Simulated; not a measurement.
# TaN: electron bands, by shell

TaN in the hexagonal space group P6/mmm, a = 5.191 Å and c = 2.908 Å. Calculated with the LDA functional (a plane-wave cutoff of 420 eV and 6 × 6 × 12 k-points). The size of the dots shows how much of each state lies on each shell, as shares of the weight projected on atoms.

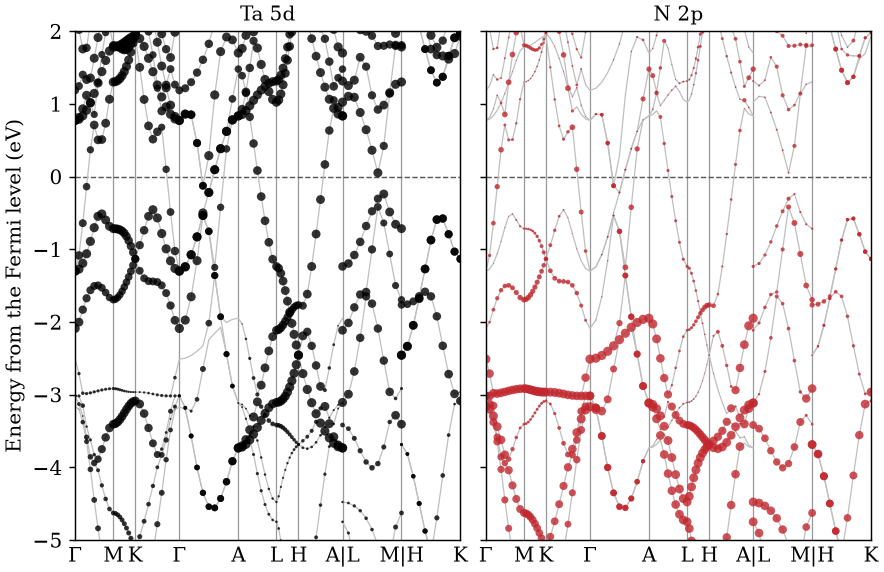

Within 0.3 eV of the Fermi level the states on these lines have 87 % of their weight on Ta 5d and 13 % on N 2p. Spin–orbit coupling is left out; with Ta in the crystal it would split and shift some of these bands, gaps included.

Run time: 5.2 s on 4 threads of Arm Neoverse V2, shared host (SCF and bands, LDA, TaN, 6 atoms, k-mesh 6×6×12, cutoff 420 eV).
